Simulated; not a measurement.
System: GeSb2Te4 (R3m).

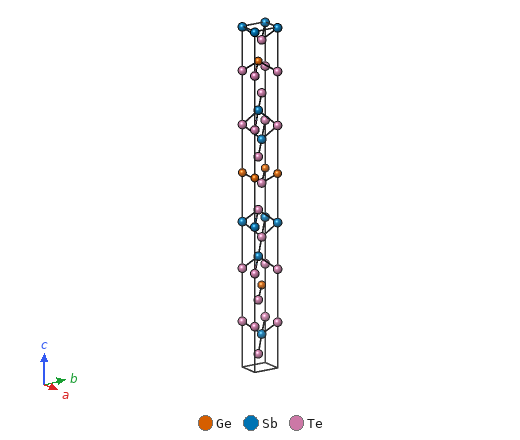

The structure (germanium orange, antimony blue, tellurium pink). Bonds to atoms that aren't drawn are left out. Some periodic images of atoms are drawn too.

The structure is trigonal, space group R3m (No. 160). Conventional cell: a = 4.309 Å, b = 4.309 Å, c = 41.691 Å, α = 90.00°, β = 90.00°, γ = 120.00°. Ge has 6 Te at 2.86 to 3.32 Å nearest. Nearest to Sb lie 6 Te at 3.02 to 3.21 Å. Sb has 6 Te at 3.03 to 3.16 Å nearest. Nearest to Te lie 3 Ge at 2.86 Å. Nearest to Te lie 3 Sb at 3.02 Å. Nearest to Te lie 6 Sb at 3.16 to 3.21 Å. Farther neighbours and most contacts between anions are not listed.

```xyz
7
Lattice="2.1547 1.2440 13.8971 -2.1547 1.2440 13.8971 0.0000 -2.4881 13.8971" Properties=species:S:1:pos:R:3 pbc="T T T"
Ge    0.0000    0.0000   23.7831
Sb    0.0000    0.0000   17.7825
Sb    0.0000    0.0000   41.6074
Te    0.0000    0.0000   36.2618
Te    0.0000    0.0000    5.5935
Te    0.0000    0.0000   29.6579
Te    0.0000    0.0000   12.0788
```

The cell and positions are those that the Materials Project relaxed with its own functionals (PBE, PBE+U or r2SCAN), kept fixed. At the settings of the band run the largest force is still 0.09 eV/Å. Spin-orbit coupling is left out unless a run names it.

Gaps computed with an electronic-structure code without a self-energy: PBE 0.29 eV, PBE+SOC 0.02 eV and HSE06 0.39 eV.

Question: Estimate the G0W0@PBE gap with 4×4×4 mesh, 1027 empty bands, screening to 160 eV, PAW set soft_1 files.

About 0.35 eV: on its mesh the run moves the gap from 0.38 eV by +0.07 eV, and the mesh misses the edges by 0.10 eV. Among the scalar-relativistic levels given, HSE06 is nearest (+0.04 eV). Spin-orbit coupling is not in that value; its −0.26 eV at the PBE level would bring it to about 0.09 eV. Bands and cutoff are finite, so the gap is not at the basis limit. The miss can reach some tenths of an eV and take either sign; the mesh is an error of its own. The RPA ε∞ on this mesh reaches over 25; with a narrow direct gap a coarse mesh can overstate it, and the correction is then too small. The many-body steps are scalar-relativistic: spin-orbit coupling is not in them.

Wall times in the study that this comes from, which may hold more runs than are used here (GeSb2Te4, 7 atoms, cutoff 420 eV), all on 1 × NVIDIA H100 80GB HBM3 (shared by up to 6 runs) with 2 threads of AMD EPYC 7R13 (Zen 3), shared host:

| run | level | k-mesh | empty bands | screening cutoff | frequencies | wall time |
| --- | --- | --- | --- | --- | --- | --- |
| SCF and bands | PBE | 6×6×6 | – | – | – | 17 s |
| G0W0 | PBE | 4×4×4 | 1027 | 160 eV | contour deformation | 5.9 min |
| SCF and bands | HSE06 | 4×4×4 | – | – | – | 88 s |
| SCF and bands | PBE, spin-orbit | 6×6×6 | – | – | – | 19 s |

[Paths, hosts, dates, memory and timing lines, banners, echoed tables and standing remarks are left out of the program output.]

[Logs are printed without paths, hosts, clocks, repeated set-up lines and the standing remarks that a program may print on its own settings, such as how far it seeks lower states.]

[Runs of the session that timed out or met a known fault of the program may be left out.]

[Cells called generated may have been cut or substituted from an entry of the Crystallography Open Database or the Materials Project.]

[Hosts, paths, dates, database ids (printed as entryN), source tags and the programs' standing remarks are cut or masked in the printed files.]
